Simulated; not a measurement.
## Single-point calculation of Mg2ZnP2

The run: single-point calculation of Mg2ZnP2 (P3m1, 5 atoms in the cell). Method and program: DFT PBEsol, scalar-relativistic, plane waves, PAW, no spin polarisation.

The structure derives from a Materials Project entry. Figures and captions count atoms from 1; the log counts them from 0 in places.

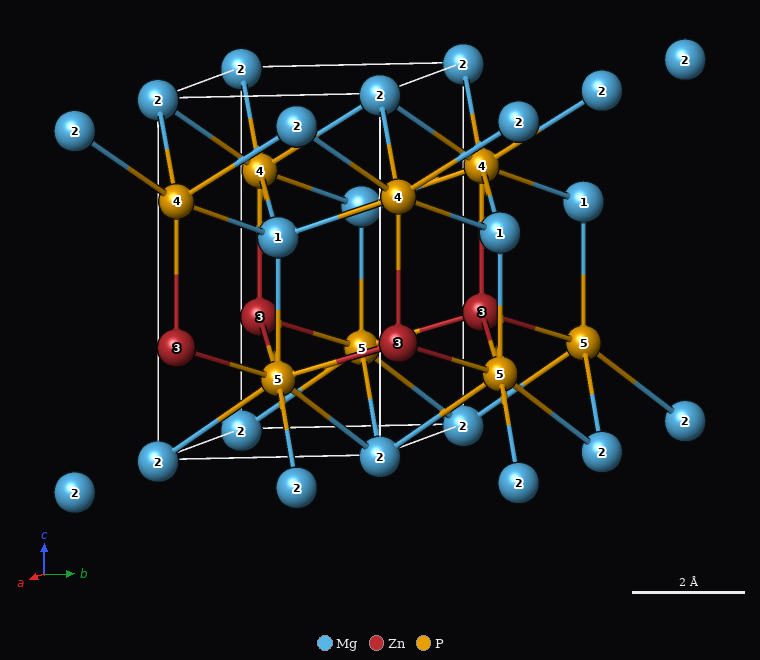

**Figure 1.** The structure as given in the input (ball-and-stick view of the cell of the calculation, repeated 2 × 2 × 1, seen slightly off an axis; atoms are numbered from 1 in the order of the input). An atom can appear more than once, as a periodic image.

### Results in brief

| quantity | value |
| --- | --- |
| outcome | converged |
| space group (tolerance 0.01 Å) | P3m1 (156) |
| electrons treated | 42 |
| free energy | −8587.6660 eV |
| Fermi energy | 7.836 eV |
| gap on the k-point mesh | 1.08 eV |
| pressure | −0.73 GPa |
| largest force (length of the vector) | 0.105 eV/Å |
| hardware | 1 thread of Arm Neoverse N1, 54 GiB of memory available, shared host |
| wall time | 10 s |
| peak memory | 0.32 GiB |

### The input
```yaml
crystal:
  lattice:
    - [4.0140657204, 0.0, 0.0]
    - [-2.0070328602, 3.4762828863, 0.0]
    - [0.0, 0.0, 6.5438780301]
  atoms:
    - { symbol: Mg, position: [0.33333333, 0.66666667, 0.63415301] }
    - { symbol: Mg, position: [0.0, 0.0, 0.99427391] }
    - { symbol: Zn, position: [0.66666667, 0.33333333, 0.36141668] }
    - { symbol: P, position: [0.66666667, 0.33333333, 0.766708] }
    - { symbol: P, position: [0.33333333, 0.66666667, 0.2434484] }
basis:
  ecutwfc: 420
kpoints:
  mp_grid: { grid: [6, 6, 4] }
hamiltonian:
  xc: pbesol
scf:
  occupations: { method: gaussian, width: 0.1 }
output:
  forces: true
  stress: true
  eigenvalues: true
```

Run as:
```bash
dft run input.yaml --threads 1 --pin off --max-ram 1536MiB --backend cpu --events-out ev --progress --plain --runs-dir out
```

### Log
```
Engine: dft, aarch64-unknown-linux-gnu
Pseudopotentials: kind: paw
Pseudopotential: Mg, paw, valence charge 10, recommended cutoff 420 eV (normal), Mg.paw
Pseudopotential: Zn, paw, valence charge 12, recommended cutoff 420 eV (normal), Zn.paw
Pseudopotential: P, paw, valence charge 5, recommended cutoff 420 eV (normal), P.paw
Functional definition: PBEsol
  exchange = pbesol_x
  correlation = pbesol_c
Crystal: 5 atoms, lattice volume = 91.313 Å³
Basis set: ecut = 420 eV, 1785 PW (Γ), exchange–correlation on 54×54×90 points (8 copies of the dense FFT grid, shifted against one another)
Bands: 26, of which v1, the nominal top of the filled ones, is band 21 counted from 1 (20 counted from 0)
Symmetry: 6 space group operations
Space group: P3m1 (ITA 156), of the structure as read, at distance tolerance 4.5e-5 Å
k-points: 24 of 144 (time reversal used)
Non-local potential: Mg, projectors of the file, l = 0: 3, l = 1: 2, l = 2: 1
Non-local potential: Zn, projectors of the file, l = 0: 2, l = 1: 2, l = 2: 3, l = 3: 1
Non-local potential: P, projectors of the file, l = 0: 2, l = 1: 2, l = 2: 2
PAW form: soft (Blöchl's): semilocal exchange-correlation on the pseudo side does not see the compensation charge
PAW frozen core: Mg, regenerated for the run's functional, and the local potential with it (the file was generated under x = pbe(κ = 0.804, μ = 0.2195149727645171), c = pbe(β = 0.06672455060314922))
PAW frozen core: Zn, regenerated for the run's functional, and the local potential with it (the file was generated under x = pbe(κ = 0.804, μ = 0.2195149727645171), c = pbe(β = 0.06672455060314922))
PAW frozen core: P, regenerated for the run's functional, and the local potential with it (the file was generated under x = pbe(κ = 0.804, μ = 0.2195149727645171), c = pbe(β = 0.06672455060314922))
PAW one-centre angular grid: Mg, 110 points (default); XC on 64 Gauss nodes
PAW one-centre angular grid: Zn, 590 points (default); XC on 64 Gauss nodes
PAW one-centre angular grid: P, 110 points (default); XC on 64 Gauss nodes
Initial density: superposition of atomic densities (neutral atoms: chi_scale 0, normalization atom), corrected by the library's trained network
Initial wavefunctions: pseudopotential atomic-orbital guess
Functional: x = pbesol(κ = 0.804, μ = 0.12345679012345678), c = pbesol(β = 0.046)
SCF iter   1: F=—  HF=-8587.675041 eV  |F-HF|=—  |Δ(HF+E_count)|=         —  Δρ=4.22e-3  dr2=2.43e-2  ethr=1.77e-3  ⟨swp⟩=6.7  Hψ=3115  notcnv=0
preconditioner: auto → Resta (q_TF=auto, 2.397 Å⁻¹)  ε∞=5.8  [insulator: Δε(μ)=1.047 eV  Ē_g=9.023 eV  σ=0.100 eV  W_gap=1.00  n_scr=22 (ndim 8)  ℏωp=19.8 eV  f_vac=0.004  D(μ)=0.00/eV (n_scr^D=0)  ε∞_Penn≈5.8]
SCF iter   2: F=—  HF=-8587.667856 eV  |F-HF|=—  |Δ(HF+E_count)|=   7.19e-3  Δρ=1.97e-3  dr2=6.46e-3  ethr=5.80e-5  ⟨swp⟩=2.8  Hψ=1100  notcnv=0
SCF iter   3: F=—  HF=-8587.666764 eV  |F-HF|=—  |Δ(HF+E_count)|=   1.09e-3  Δρ=1.57e-3  dr2=1.68e-3  ethr=1.54e-5  ⟨swp⟩=2.0  Hψ=909  notcnv=0
automatic band count: iteration 3 solves 25 bands in place of 26: the levels show a gap, and the empty bands left out lie too high to hold charge; the band table lists the bands solved (type scf.n_extra_bands for more)
SCF iter   4: F=—  HF=-8587.666012 eV  |F-HF|=—  |Δ(HF+E_count)|=   7.53e-4  Δρ=3.73e-4  dr2=1.74e-4  ethr=3.99e-6  ⟨swp⟩=2.0  Hψ=842  notcnv=0
SCF iter   5: F=—  HF=-8587.665999 eV  |F-HF|=—  |Δ(HF+E_count)|=   1.23e-5  Δρ=1.08e-4  dr2=1.66e-5  ethr=4.14e-7  ⟨swp⟩=2.0  Hψ=1085  notcnv=0
SCF iter   6: F=—  HF=-8587.666011 eV  |F-HF|=—  |Δ(HF+E_count)|=   1.11e-5  Δρ=4.09e-5  dr2=2.78e-6  ethr=3.95e-8  ⟨swp⟩=2.0  Hψ=1084  notcnv=0
SCF iter   7: F=—  HF=-8587.666011 eV  |F-HF|=—  |Δ(HF+E_count)|=   2.79e-7  Δρ=9.40e-6  dr2=1.11e-7  ethr=6.62e-9  ⟨swp⟩=2.7  Hψ=984  notcnv=0
SCF iter   8: F=-8587.666011 eV  HF=-8587.666011 eV  |F-HF|=1.02e-10  |Δ(HF+E_count)|=   4.54e-8  Δρ=3.44e-6  dr2=1.12e-8  ethr=2.38e-10  ⟨swp⟩=6.7  Hψ=2559  notcnv=0
SCF 1 converged in 8 iterations: F = -8587.666011 eV  dr2 = 1.12e-8
  greatest PAW one-centre occupation: 1.000 electrons in one spin orbital (limit 2), on the Mg atom at site 0 (counted from 0), in its partial waves of l = 0
```

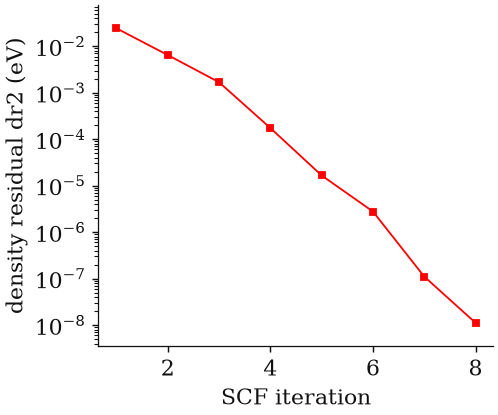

**Figure 2.** Convergence of the self-consistent field: density residual dr2 against the SCF iteration. The residual falls at every step.

```
SCF converged after 8 iterations
Free energy (F): -8587.666011 eV
Harris-Foulkes:  -8587.666011 eV  (|F-HF|=1.02e-10)
Internal energy: -8587.666011 eV  (E = F + TS)
E sigma→0 (E₀):  -8587.666011 eV
Fermi energy:    7.836390 eV
--- Per-component energies (eV) ---
  E_band       = -645.506239
  E_kinetic    = 424.794170
  E_local      = -5205.900529  (includes V_loc(G=0)·N_el)
  E_nonlocal   = 874.014562
  E_hartree    = 1987.328489
  E_xc         = -316.911174
  E_vxc        = -250.718997  (∫ρ·V_xc dr)
  E_paw        = -3460.101619  (= ΣΔE_a)
  E_vpaw       = -462.355405  (= ΣTr[D̂ρ^β])
  E_aug_tail   = -0.000361  (compensation charges beyond the density's cutoff)
  E_ewald      = -2891.896821
  E_core_change = 1.007272  (= ΣΔE_core)
  E_smearing   = -0.000000  (= −TS)
  E_closure    = -0.000000  (closes the sum)
  Σ components = -8587.666011   (vs F -8587.666011, Δ=0.00e0)
--- Forces (eV/Å), atoms counted from 1 ---
  atom   1  Mg     0.00000000     0.00000000    -0.02952673
  atom   2  Mg    -0.00000000    -0.00000000    -0.00688869
  atom   3  Zn    -0.00000000    -0.00000000     0.01527876
  atom   4  P      0.00000000     0.00000000     0.10531801
  atom   5  P      0.00000000     0.00000000    -0.08421170
  max |Σ_I F_I| component: 3.04e-5 eV/Å
--- Stress (GPa, compression-positive) ---
       -0.669535       0.000000      -0.000000
        0.000000      -0.669535      -0.000000
       -0.000000      -0.000000      -0.857377
  P = ⅓ Tr σ = -0.7321 GPa (-7.321 kbar)
--- Band table (eV; the first three rows and the last of 24) ---
  k-point 0: bands = ["-68.4645", "-67.5869", "-35.4123", "-35.4004", "-35.4004", "-34.5341", "-34.5341", "-34.5335", "-4.2549", "-2.7781", "0.1018", "0.1018", "0.3264", "0.3264", "0.3921", "1.7585", "6.3056", "6.3056", "7.2075", "7.2075", "7.3051", "8.5991", "9.6234", "11.3285", "11.3285"]
  k-point 1: bands = ["-68.4645", "-67.5869", "-35.4123", "-35.4004", "-35.4004", "-34.5341", "-34.5341", "-34.5335", "-4.1151", "-3.0412", "0.1017", "0.1017", "0.2665", "0.3256", "0.3256", "2.4769", "6.0012", "6.4073", "6.4073", "7.0916", "7.0916", "9.0246", "10.1879", "11.1758", "11.1758"]
  k-point 2: bands = ["-68.4645", "-67.5869", "-35.4123", "-35.4004", "-35.4004", "-34.5341", "-34.5341", "-34.5335", "-3.8686", "-3.4001", "0.1017", "0.1017", "0.1959", "0.3249", "0.3249", "3.6970", "4.4971", "6.5692", "6.5692", "6.9139", "6.9139", "9.2811", "10.2460", "11.0947", "11.0947"]
  k-point 23: bands = ["-68.4645", "-67.5868", "-35.4120", "-35.4015", "-35.4015", "-34.5357", "-34.5354", "-34.5333", "-2.6422", "-2.2035", "0.1711", "0.2124", "0.3019", "0.3329", "0.7443", "1.7664", "3.0454", "3.3105", "3.4838", "6.1469", "6.1787", "9.1977", "10.3550", "10.7070", "11.2653"]
```

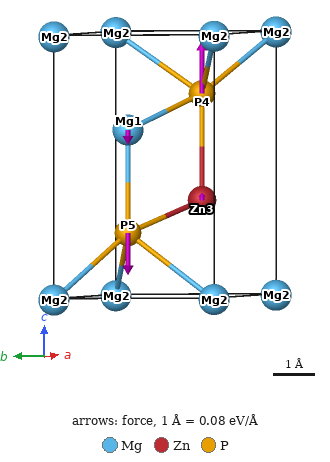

**Figure 3.** Forces on the atoms as pink arrows (ball-and-stick view of the cell of the calculation, seen at an oblique angle; atoms are numbered from 1 in the order of the input); the smallest are left out. The largest act on P4 (0.11 eV/Å); P5 (0.08 eV/Å). The geometry is not a stationary point of this energy.

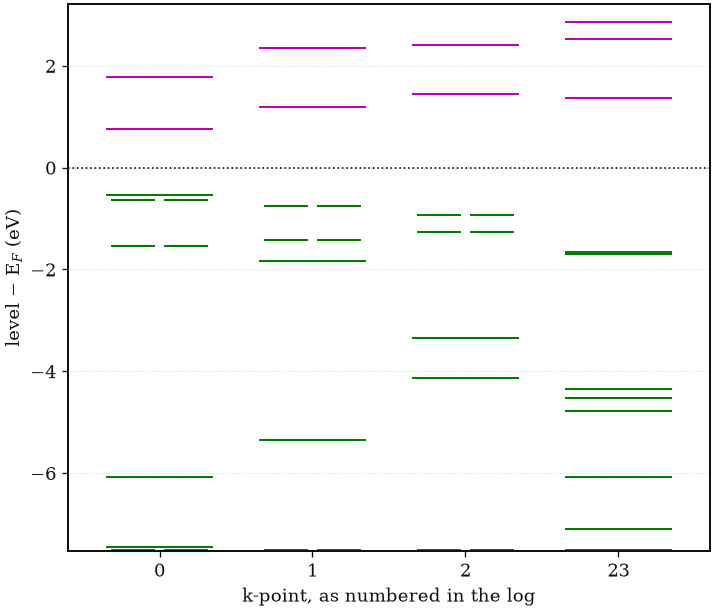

**Figure 4.** Kohn–Sham levels near the Fermi level (dotted) at the few k-points that the log prints; levels within 0.02 eV of each other stand side by side. Among these points the highest filled and lowest empty levels are 1.29 eV apart; the gap on the full mesh, 1.08 eV, has an edge at a point that isn't printed.
